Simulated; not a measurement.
# Na_Zn (−1) in a 72-atom cell of ZnO (P6_3mc)

How does the lattice of ZnO (P6_3mc) respond to Na_Zn at charge −1, and which states lie at the filling edge? The model is a cell of 72 host atoms with 1 Zn taken out and 1 Na put in.

Program: an electronic-structure code. Level of theory: plane-wave PAW DFT, r2SCAN; relaxation and single points of a defect supercell at fixed charge in a uniform background. Results are calculated unless marked as measured.

### 1. Starting point

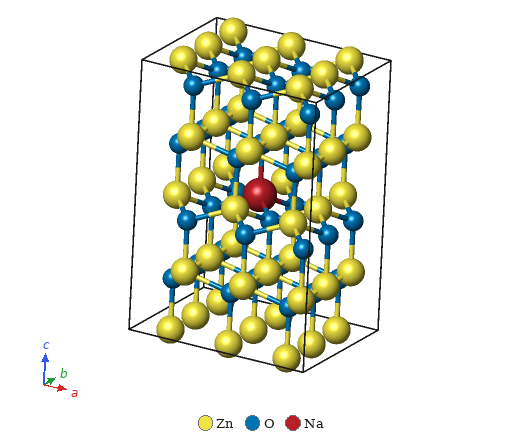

The cell as given, slightly off an axis (zinc yellow, oxygen blue, sodium red). Some periodic images of atoms are drawn too.

The cell holds 72 atoms: 35 Zn, 36 O and 1 Na. Cell: a = 9.705 Å, b = 9.705 Å, c = 10.424 Å, α = 90.0°, β = 90.0°, γ = 120.0°. It derives from ZnO (space group P6_3mc). Nearest the centre at fractional (0.444, 0.556, 0.500): Na38 at 0.00 Å, O11 at 1.97 Å, O43 at 1.97 Å, O35 at 1.97 Å, O40 at 1.98 Å, Zn9 at 3.21 Å, Zn41 at 3.21 Å, Zn13 at 3.21 Å. The cell carries charge −1.

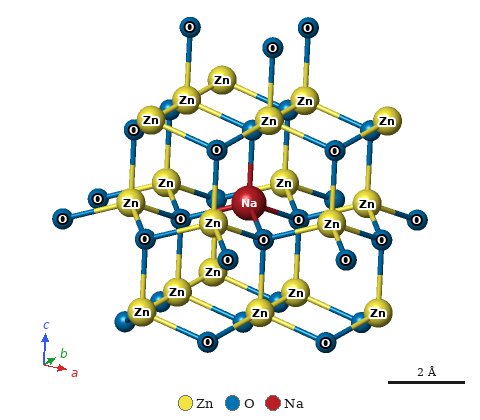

The atoms within 5 Å of the centre.

The host's dielectric constants go in as inputs: (5.30, 5.30, 5.34) for the electrons alone, (10.07, 10.07, 10.93) with the ions, from a response run on this crystal (DFPT, PBEsol) at that run's own cell.

The cell's shortest repeat is 9.7 Å.

### 2. Relaxation, r2SCAN

Each atom starts 0.05 Å or so off its site in a random direction: a symmetric start keeps its symmetry, and would miss off-centre moves and Jahn–Teller distortions. Forces are taken at one point at (¼, ¼, ¼). The cell holds 1 electron more than the neutral one, with a uniform background that keeps it neutral on the whole.

The input, qm1.relax/input.yaml:

```yaml
crystal:
  lattice:
    - [9.70468648, 0.0, 0.0]
    - [-4.85234324, 8.40450503, 0.0]
    - [0.0, 0.0, 10.424417]
  atoms:
    - { symbol: Zn, position: [0.22222222, 0.11111111, 0.25020876] }
    - { symbol: Zn, position: [0.11111111, 0.22222222, 0.00020876] }
    - { symbol: O, position: [0.22222222, 0.11111111, 0.43994624] }
    - { symbol: O, position: [0.11111111, 0.22222222, 0.18994624] }
    - { symbol: Zn, position: [0.22222222, 0.11111111, 0.75020876] }
    - { symbol: Zn, position: [0.11111111, 0.22222222, 0.50020876] }
    - { symbol: O, position: [0.22222222, 0.11111111, 0.93994624] }
    - { symbol: O, position: [0.11111111, 0.22222222, 0.68994624] }
    - { symbol: Zn, position: [0.22222222, 0.44444444, 0.25020876] }
    - { symbol: Zn, position: [0.11111111, 0.55555556, 0.00020876] }
    - { symbol: O, position: [0.22222222, 0.44444444, 0.43994624] }
    - { symbol: O, position: [0.11111111, 0.55555556, 0.18994624] }
    - { symbol: Zn, position: [0.22222222, 0.44444444, 0.75020876] }
    - { symbol: Zn, position: [0.11111111, 0.55555556, 0.50020876] }
    - { symbol: O, position: [0.22222222, 0.44444444, 0.93994624] }
    - { symbol: O, position: [0.11111111, 0.55555556, 0.68994624] }
    - { symbol: Zn, position: [0.22222222, 0.77777778, 0.25020876] }
    - { symbol: Zn, position: [0.11111111, 0.88888889, 0.00020876] }
    - { symbol: O, position: [0.22222222, 0.77777778, 0.43994624] }
    - { symbol: O, position: [0.11111111, 0.88888889, 0.18994624] }
    - { symbol: Zn, position: [0.22222222, 0.77777778, 0.75020876] }
    - { symbol: Zn, position: [0.11111111, 0.88888889, 0.50020876] }
    - { symbol: O, position: [0.22222222, 0.77777778, 0.93994624] }
    - { symbol: O, position: [0.11111111, 0.88888889, 0.68994624] }
    - { symbol: Zn, position: [0.55555556, 0.11111111, 0.25020876] }
    - { symbol: Zn, position: [0.44444444, 0.22222222, 0.00020876] }
    - { symbol: O, position: [0.55555556, 0.11111111, 0.43994624] }
    - { symbol: O, position: [0.44444444, 0.22222222, 0.18994624] }
    - { symbol: Zn, position: [0.55555556, 0.11111111, 0.75020876] }
    - { symbol: Zn, position: [0.44444444, 0.22222222, 0.50020876] }
    - { symbol: O, position: [0.55555556, 0.11111111, 0.93994624] }
    - { symbol: O, position: [0.44444444, 0.22222222, 0.68994624] }
    - { symbol: Zn, position: [0.55555556, 0.44444444, 0.25020876] }
    - { symbol: Zn, position: [0.44444444, 0.55555556, 0.00020876] }
    - { symbol: O, position: [0.55555556, 0.44444444, 0.43994624] }
    - { symbol: O, position: [0.44444444, 0.55555556, 0.18994624] }
    - { symbol: Zn, position: [0.55555556, 0.44444444, 0.75020876] }
    - { symbol: Na, position: [0.44444444, 0.55555556, 0.50020876] }
    - { symbol: O, position: [0.55555556, 0.44444444, 0.93994624] }
    - { symbol: O, position: [0.44444444, 0.55555556, 0.68994624] }
    - { symbol: Zn, position: [0.55555556, 0.77777778, 0.25020876] }
    - { symbol: Zn, position: [0.44444444, 0.88888889, 0.00020876] }
    - { symbol: O, position: [0.55555556, 0.77777778, 0.43994624] }
    - { symbol: O, position: [0.44444444, 0.88888889, 0.18994624] }
    - { symbol: Zn, position: [0.55555556, 0.77777778, 0.75020876] }
    - { symbol: Zn, position: [0.44444444, 0.88888889, 0.50020876] }
    - { symbol: O, position: [0.55555556, 0.77777778, 0.93994624] }
    - { symbol: O, position: [0.44444444, 0.88888889, 0.68994624] }
    - { symbol: Zn, position: [0.88888889, 0.11111111, 0.25020876] }
    - { symbol: Zn, position: [0.77777778, 0.22222222, 0.00020876] }
    - { symbol: O, position: [0.88888889, 0.11111111, 0.43994624] }
    - { symbol: O, position: [0.77777778, 0.22222222, 0.18994624] }
    - { symbol: Zn, position: [0.88888889, 0.11111111, 0.75020876] }
    - { symbol: Zn, position: [0.77777778, 0.22222222, 0.50020876] }
    - { symbol: O, position: [0.88888889, 0.11111111, 0.93994624] }
    - { symbol: O, position: [0.77777778, 0.22222222, 0.68994624] }
    - { symbol: Zn, position: [0.88888889, 0.44444444, 0.25020876] }
    - { symbol: Zn, position: [0.77777778, 0.55555556, 0.00020876] }
    - { symbol: O, position: [0.88888889, 0.44444444, 0.43994624] }
    - { symbol: O, position: [0.77777778, 0.55555556, 0.18994624] }
    - { symbol: Zn, position: [0.88888889, 0.44444444, 0.75020876] }
    - { symbol: Zn, position: [0.77777778, 0.55555556, 0.50020876] }
    - { symbol: O, position: [0.88888889, 0.44444444, 0.93994624] }
    - { symbol: O, position: [0.77777778, 0.55555556, 0.68994624] }
    - { symbol: Zn, position: [0.88888889, 0.77777778, 0.25020876] }
    - { symbol: Zn, position: [0.77777778, 0.88888889, 0.00020876] }
    - { symbol: O, position: [0.88888889, 0.77777778, 0.43994624] }
    - { symbol: O, position: [0.77777778, 0.88888889, 0.18994624] }
    - { symbol: Zn, position: [0.88888889, 0.77777778, 0.75020876] }
    - { symbol: Zn, position: [0.77777778, 0.88888889, 0.50020876] }
    - { symbol: O, position: [0.88888889, 0.77777778, 0.93994624] }
    - { symbol: O, position: [0.77777778, 0.88888889, 0.68994624] }
  host:
    repeats: [3, 3, 2]
    atoms:
      - { symbol: Zn, position: [0.66666667, 0.33333333, 0.50041752] }
      - { symbol: Zn, position: [0.33333333, 0.66666667, 0.00041752] }
      - { symbol: O, position: [0.66666667, 0.33333333, 0.87989248] }
      - { symbol: O, position: [0.33333333, 0.66666667, 0.37989248] }
total_charge: -1
basis:
  ecutwfc: 500
  xc_grid: 2
hamiltonian:
  xc: r2scan
  pseudopotentials: { kind: paw, paw: { folder: soft_1 } }
kpoints:
  mp_grid: { grid: [1, 1, 1], shift: [0.25, 0.25, 0.25] }
scf:
  occupations: { method: fixed }
  max_iter: 100
output:
  forces: true
  charged_corrections:
    epsilon: [5.3, 5.3, 5.34]
    static_epsilon: [10.07, 10.07, 10.93]
    defect_position: [0.444444, 0.555556, 0.500209]
relax:
  f_tol: 0.02
  max_steps: 80
  random_displacement: { amplitude: 0.05, seed: 7919 }
checkpoint:
  write: "../qm1.relax.run"
  compress: false
  write_wavefunctions: true
  write_every: 100000
```

Launch:

```console
dft run input.yaml --threads 8 --pin off --max-ram 15073MiB --backend cpu --events-out ev --progress --plain --runs-dir out
```

Numbers of over 12 decimals in the logs are rounded to 6 here.

What it wrote:

```text
[... repeated set-up lines and file paths are left out, and long positions are rounded to six places ...]
Engine: dft, aarch64-unknown-linux-gnu
Pseudopotentials: kind: paw
Pseudopotential: Zn, paw, valence charge 12, recommended cutoff 500 eV (meta_gga), soft_1/Zn.paw
Pseudopotential: O, paw, valence charge 6, recommended cutoff 500 eV (meta_gga), soft_1/O.paw
Pseudopotential: Na, paw, valence charge 9, recommended cutoff 500 eV (meta_gga), soft_1/Na.paw
Functional definition: r2SCAN
  parameter k0 = 0.174
  parameter k1 = 0.065
  parameter a1 = 4.9479
  exchange = r2scan_x(k0 = k0, k1 = k1, a1 = a1)
  correlation = r2scan_c
Crystal: 72 atoms, lattice volume = 850.248 Å³
Basis set: ecut = 500 eV, 21561 PW (Γ), exchange–correlation on 144×144×160 points (8 copies of the dense FFT grid, shifted against one another)
Bands: 395, of which v1, the nominal top of the filled ones, is band 323 counted from 1 (322 counted from 0)
Symmetry: 1 space group operations
k-points: 1
Non-local potential: Zn, projectors of the file, l = 0: 2, l = 1: 2, l = 2: 3, l = 3: 1
Non-local potential: O, projectors of the file, l = 0: 2, l = 1: 2, l = 2: 1
Non-local potential: Na, projectors of the file, l = 0: 3, l = 1: 2, l = 2: 1
PAW form: soft (Blöchl's): semilocal exchange-correlation on the pseudo side does not see the compensation charge
PAW frozen core: Zn, regenerated for the run's functional (the file was generated under x = pbe(κ = 0.804, μ = 0.219515), c = pbe(β = 0.066725))
PAW frozen core: O, regenerated for the run's functional (the file was generated under x = pbe(κ = 0.804, μ = 0.219515), c = pbe(β = 0.066725))
PAW frozen core: Na, regenerated for the run's functional (the file was generated under x = pbe(κ = 0.804, μ = 0.219515), c = pbe(β = 0.066725))
PAW one-centre angular grid: Zn, 590 points (default); XC on 160 Gauss nodes
PAW one-centre angular grid: O, 302 points (default); XC on 160 Gauss nodes
PAW one-centre angular grid: Na, 302 points (default); XC on 317 of its mesh's 2451 points in the sphere
Initial density: superposition of atomic densities (chi_scale 0.1, normalization cell, long waves kept (reshape's long-wave potential 0.05 eV rms))
Initial wavefunctions: pseudopotential atomic-orbital guess
Functional: x = r2scan, c = r2scan; τ floored in thin density (d = 2e-4 eV/Å³)
SCF iter   1: F=—  HF=-138386.390468 eV  |F-HF|=—  |Δ(HF+E_count)|=         —  Δρ=1.18e-1  dr2=6.50e1  dr2_τ=1.66e0  ethr=3.10e-3  ⟨swp⟩=5.0  Hψ=1437  notcnv=0  defer=69
preconditioner: auto → Resta (q_TF=auto, 2.606 Å⁻¹)  ε∞=5.7  [insulator: Δε(μ)=3.223 eV  Ē_g=14.976 eV  n_scr=242 (ndim 8)  ℏωp=32.3 eV  f_vac=0.000  ε∞_Penn≈5.7]
SCF iter   2: F=—  HF=-138371.278249 eV  |F-HF|=—  |Δ(HF+E_count)|=    1.51e1  Δρ=3.02e-2  dr2=7.45e0  dr2_τ=3.45e-1  ethr=3.10e-3  ⟨swp⟩=3.0  Hψ=763  notcnv=0  defer=69
SCF iter   3: F=—  HF=-138370.471542 eV  |F-HF|=—  |Δ(HF+E_count)|=   8.07e-1  Δρ=2.12e-2  dr2=3.43e0  dr2_τ=7.42e-2  ethr=1.15e-3  ⟨swp⟩=2.0  Hψ=756  notcnv=0  defer=69
SCF iter   4: F=—  HF=-138370.288312 eV  |F-HF|=—  |Δ(HF+E_count)|=   1.83e-1  Δρ=8.09e-3  dr2=3.58e-1  dr2_τ=1.08e-2  ethr=5.32e-4  ⟨swp⟩=2.0  Hψ=654  notcnv=0  defer=69
SCF iter   5: F=—  HF=-138370.422356 eV  |F-HF|=—  |Δ(HF+E_count)|=   1.34e-1  Δρ=4.53e-3  dr2=1.39e-1  dr2_τ=1.31e-2  ethr=5.54e-5  ⟨swp⟩=2.0  Hψ=755  notcnv=0  defer=70
SCF iter   6: F=—  HF=-138370.384340 eV  |F-HF|=—  |Δ(HF+E_count)|=   3.80e-2  Δρ=1.31e-3  dr2=1.04e-2  dr2_τ=2.68e-4  ethr=2.15e-5  ⟨swp⟩=2.0  Hψ=654  notcnv=0  defer=70
SCF iter   7: F=—  HF=-138370.388417 eV  |F-HF|=—  |Δ(HF+E_count)|=   4.08e-3  Δρ=5.53e-4  dr2=2.40e-3  dr2_τ=1.85e-4  ethr=1.60e-6  ⟨swp⟩=2.0  Hψ=654  notcnv=0  defer=70
SCF iter   8: F=—  HF=-138370.389016 eV  |F-HF|=—  |Δ(HF+E_count)|=   5.99e-4  Δρ=2.75e-4  dr2=5.00e-4  dr2_τ=6.83e-5  ethr=3.72e-7  ⟨swp⟩=2.0  Hψ=654  notcnv=0  defer=70
SCF iter   9: F=—  HF=-138370.388953 eV  |F-HF|=—  |Δ(HF+E_count)|=   6.24e-5  Δρ=9.47e-5  dr2=5.69e-5  dr2_τ=2.01e-6  ethr=7.74e-8  ⟨swp⟩=2.0  Hψ=652  notcnv=0  defer=70
SCF iter  10: F=—  HF=-138370.388963 eV  |F-HF|=—  |Δ(HF+E_count)|=   9.67e-6  Δρ=6.59e-5  dr2=1.99e-5  dr2_τ=5.32e-7  ethr=1.55e-9  ⟨swp⟩=4.0  Hψ=1331  notcnv=0
SCF iter  11: F=-138370.388951 eV  HF=-138370.388952 eV  |F-HF|=1.10e-6  |Δ(HF+E_count)|=   1.05e-5  Δρ=1.73e-5  dr2=1.95e-6  dr2_τ=8.55e-8  ethr=1.55e-9  ⟨swp⟩=4.0  Hψ=1320  notcnv=0
SCF 1 converged in 11 iterations: F = -138370.388951 eV  dr2 = 1.95e-6
  greatest PAW one-centre occupation: 1.002 electrons in one spin orbital (limit 2), on the Na atom at site 37 (counted from 0), in its partial waves of l = 0
relax step   1: F+E_penalty+E_count = -138370.38895132 eV  Δ(F+E_penalty+E_count) = +0.000e0 eV  max|allowed force component| = 3.016e0 eV/Å  Δτ_max = 0.0000 Å  (11 SCF iters, dr2 threshold 1.00e-5 eV, accepted)
[... the SCF cycles and remarks between the steps are left out from here to the last step ...]
relax step   2: F+E_penalty+E_count = -138371.67346498 eV  Δ(F+E_penalty+E_count) = -1.285e0 eV  max|allowed force component| = 1.712e0 eV/Å  Δτ_max = 0.0820 Å  (7 SCF iters, dr2 threshold 1.00e-4 eV, accepted)
relax step   3: F+E_penalty+E_count = -138372.54140534 eV  Δ(F+E_penalty+E_count) = -8.679e-1 eV  max|allowed force component| = 1.341e-1 eV/Å  Δτ_max = 0.1512 Å  (8 SCF iters, dr2 threshold 1.00e-4 eV, accepted)
relax step   4: F+E_penalty+E_count = -138372.55002317 eV  Δ(F+E_penalty+E_count) = -8.618e-3 eV  max|allowed force component| = 2.447e-2 eV/Å  Δτ_max = 0.0215 Å  (7 SCF iters, dr2 threshold 1.12e-6 eV, accepted)
relax step   5: F+E_penalty+E_count = -138372.54831554 eV  Δ(F+E_penalty+E_count) = +1.708e-3 eV  max|allowed force component| = 2.479e-2 eV/Å  Δτ_max = 0.0146 Å  (7 SCF iters, rejected (line search))
SCF iter   1: F=—  HF=-138372.537330 eV  |F-HF|=—  |Δ(HF+E_count)|=         —  Δρ=1.73e-3  dr2=1.09e-2  dr2_τ=6.31e-2  ethr=1.66e-5  ⟨swp⟩=5.0  Hψ=893  notcnv=0  defer=70
SCF iter   2: F=—  HF=-138372.550021 eV  |F-HF|=—  |Δ(HF+E_count)|=   1.27e-2  Δρ=9.16e-4  dr2=2.55e-3  dr2_τ=8.61e-5  ethr=1.69e-6  ⟨swp⟩=3.0  Hψ=757  notcnv=0  defer=70
SCF iter   3: F=—  HF=-138372.550125 eV  |F-HF|=—  |Δ(HF+E_count)|=   1.04e-4  Δρ=1.67e-4  dr2=1.16e-4  dr2_τ=1.92e-5  ethr=3.95e-7  ⟨swp⟩=3.0  Hψ=654  notcnv=0  defer=70
SCF iter   4: F=—  HF=-138372.550156 eV  |F-HF|=—  |Δ(HF+E_count)|=   3.09e-5  Δρ=5.61e-5  dr2=1.76e-5  dr2_τ=2.31e-6  ethr=1.79e-8  ⟨swp⟩=2.0  Hψ=619  notcnv=0  defer=68
SCF iter   5: F=—  HF=-138372.550858 eV  |F-HF|=—  |Δ(HF+E_count)|=   7.03e-4  Δρ=2.12e-5  dr2=2.88e-6  dr2_τ=1.39e-7  ethr=2.72e-9  ⟨swp⟩=2.0  Hψ=616  notcnv=0  defer=66
SCF iter   6: F=—  HF=-138372.550860 eV  |F-HF|=—  |Δ(HF+E_count)|=   1.79e-6  Δρ=1.25e-5  dr2=8.71e-7  dr2_τ=4.73e-8  ethr=4.46e-10  ⟨swp⟩=2.0  Hψ=649  notcnv=0  defer=66
SCF iter   7: F=-138372.550860 eV  HF=-138372.550860 eV  |F-HF|=9.14e-9  |Δ(HF+E_count)|=   3.33e-7  Δρ=2.60e-6  dr2=3.91e-8  dr2_τ=1.84e-9  ethr=1.55e-11  ⟨swp⟩=2.0  Hψ=1338  notcnv=0
SCF 6 converged in 7 iterations: F = -138372.550860 eV  dr2 = 3.91e-8
relax step   6: F+E_penalty+E_count = -138372.55085974 eV  Δ(F+E_penalty+E_count) = -8.366e-4 eV  max|allowed force component| = 5.708e-3 eV/Å  Δτ_max = 0.0073 Å  (7 SCF iters, accepted)
NSCF: frozen V_eff on 1 k-points
the band table was solved once a step of the walk had ended and its energy, with any forces and stress, was formed, with the checks that follow a solve (1537 applications of the Hamiltonian). They found nothing against the state; [...]
iter 1 solved again at ethr=6.03e-12 eV; its pass at ethr=3.10e-3 eV (dr2=3.90e-8 eV) is discarded
SCF iter   1: F=—  HF=-138372.550860 eV  |F-HF|=—  |Δ(HF+E_count)|=         —  Δρ=2.60e-6  dr2=3.90e-8  dr2_τ=1.84e-9  ethr=6.03e-12  ⟨swp⟩=2.0  Hψ=1395  notcnv=0
SCF iter   2: F=-138372.550860 eV  HF=-138372.550860 eV  |F-HF|=3.23e-9  |Δ(HF+E_count)|=   1.14e-8  Δρ=1.47e-6  dr2=1.61e-8  dr2_τ=5.24e-10  ethr=6.03e-12  ⟨swp⟩=3.0  Hψ=969  notcnv=0
SCF 7 converged in 2 iterations: F = -138372.550860 eV  dr2 = 1.61e-8
NSCF: frozen V_eff on 1 k-points
the band table was solved once a step of the walk had ended and its energy, with any forces and stress, was formed, with the checks that follow a solve (1112 applications of the Hamiltonian). They found nothing against the state; [...]
SCF converged after 2 iterations
Free energy (F): -138372.550860 eV
Harris-Foulkes:  -138372.550860 eV  (|F-HF|=3.23e-9)
Internal energy: -138372.550860 eV  (E = F + TS)
E sigma→0 (E₀):  -138372.550860 eV
Fermi energy:    6.713855 eV
--- Per-component energies (eV) ---
  E_band       = 605.058051
  E_kinetic    = 11328.166797
  E_local      = -79748.323445  (includes V_loc(G=0)·N_el)
  E_nonlocal   = 31272.165730
  E_hartree    = 30038.880628
  E_xc         = -5022.392328
  E_vxc        = -5505.136964  (∫ρ·V_xc dr)
  E_paw        = -73390.692963  (= ΣΔE_a)
  E_vpaw       = -17146.031271  (= ΣTr[D̂ρ^β])
  E_aug_tail   = 0.011646  (compensation charges beyond the density's cutoff)
  E_vtau       = 326.449959  (kinetic-family band-sum trace: ∫τ·v_τ [+ j·A + Jᵃ·Aᵃ] dr)
  E_ewald      = -52842.799187
  E_core_change = -7.567738  (= ΣΔE_core)
  E_smearing   = -0.000000  (= −TS)
  E_closure    = 0.000000  (closes the sum)
  E_deformation_potential = -14.121892  (in the stress; not in F)
  Σ components = -138372.550860   (vs F -138372.550860, Δ=0.00e0)
--- Forces (eV/Å), atoms counted from 1 ---
  atom   1  Zn    -0.00138089    -0.00006702    -0.00024237
  atom   2  Zn    -0.00035239    -0.00402295     0.00126794
  [... 6 atoms left out ...]
  atom   9  Zn     0.00157240     0.00081018    -0.00191832
  [... 1 atom left out ...]
  atom  11  O     -0.00002867    -0.00270667     0.00118677
  [... 1 atom left out ...]
  atom  13  Zn     0.00082788    -0.00184247     0.00080410
  [... 19 atoms left out ...]
  atom  33  Zn    -0.00243987     0.00044286    -0.00294945
  [... 1 atom left out ...]
  atom  35  O     -0.00323124     0.00273893     0.00583060
  [... 2 atoms left out ...]
  atom  38  Na    -0.00190659    -0.00203600    -0.00395638
  [... 1 atom left out ...]
  atom  40  O      0.00066394    -0.00290363     0.00263211
  atom  41  Zn    -0.00029874    -0.00062986    -0.00191798
  [... 1 atom left out ...]
  atom  43  O     -0.00076671     0.00053424     0.00442260
  [... 1 atom left out ...]
  atom  45  Zn     0.00177742     0.00232532     0.00172882
  [... 27 atoms left out ...]
  max |Σ_I F_I| component: 8.85e-3 eV/Å
--- Charged-cell corrections in eV (Makov–Payne, q = -1.000 e, ε = [10.070, 10.070, 10.930]) ---
  F (periodic)     = -138372.550860  (uncorrected; the corrections below are reported, never added to it)
  E_corr1          = +0.209311  (monopole, q²α_M/2ε̄L, of the cell on which ε is isotropic)
  F Makov-Payne    = -138372.341548  (F + E_corr1; no measured alignment; for a localised charge, not one spread in a band: unchecked)
  no potential alignment in this run, which stands beside a crystal: run the host's input off dft write-host-input, and read the two finished runs by dft place-levels (neither reads a slab, a wire or a sheet, whose cell leaves a vacuum)
--- Band table (eV) ---
  k-point 0: bands = ["-44.0330", "-14.5525", "-14.5521", "-14.5472", [... 387 left out ...] "17.6317", "17.6554", "17.7842", "17.8647"]
--- Relaxed structure (6 steps of the walk, 5 accepted, 0 SCFs on fresh bases) ---
  F+E_penalty+E_count = -138372.55085974 eV   max|allowed force component| = 5.708e-3 eV/Å
  atoms:
    - { symbol: Zn, position: [0.222507, 0.111289, 0.251771] }
    - { symbol: Zn, position: [0.109950, 0.221258, 0.000617] }
    [... 6 atoms left out ...]
    - { symbol: Zn, position: [0.221722, 0.443864, 0.249735] }
    [... 1 atom left out ...]
    - { symbol: O, position: [0.201386, 0.434285, 0.433274] }
    [... 1 atom left out ...]
    - { symbol: Zn, position: [0.221977, 0.444137, 0.752227] }
    [... 19 atoms left out ...]
    - { symbol: Zn, position: [0.555878, 0.443722, 0.249540] }
    [... 1 atom left out ...]
    - { symbol: O, position: [0.565285, 0.434289, 0.433234] }
    [... 2 atoms left out ...]
    - { symbol: Na, position: [0.444216, 0.555688, 0.501710] }
    [... 1 atom left out ...]
    - { symbol: O, position: [0.444339, 0.555302, 0.711662] }
    - { symbol: Zn, position: [0.555741, 0.777878, 0.249689] }
    [... 1 atom left out ...]
    - { symbol: O, position: [0.565393, 0.798443, 0.433201] }
    [... 1 atom left out ...]
    - { symbol: Zn, position: [0.555447, 0.777631, 0.752202] }
    [... 27 atoms left out ...]
```

The job ended after 2.5 min (8 threads of Arm Neoverse V1, shared host; peak memory 2.9 GiB).

[end of part 1 of 2]

[Logs are printed without paths, hosts, clocks, repeated set-up lines and the standing remarks that a program may print on its own settings, such as how far it seeks lower states.]

[Hosts, paths, dates, database ids (printed as entryN), source tags and the programs' standing remarks are cut or masked in the printed files.]

[A defect's name tells the site on which it was built; relaxed atoms can leave that site.]

[For some hosts the program warned that the k-mesh of the response run may be too coarse for force constants and the static dielectric constant; such warnings are not shown here.]
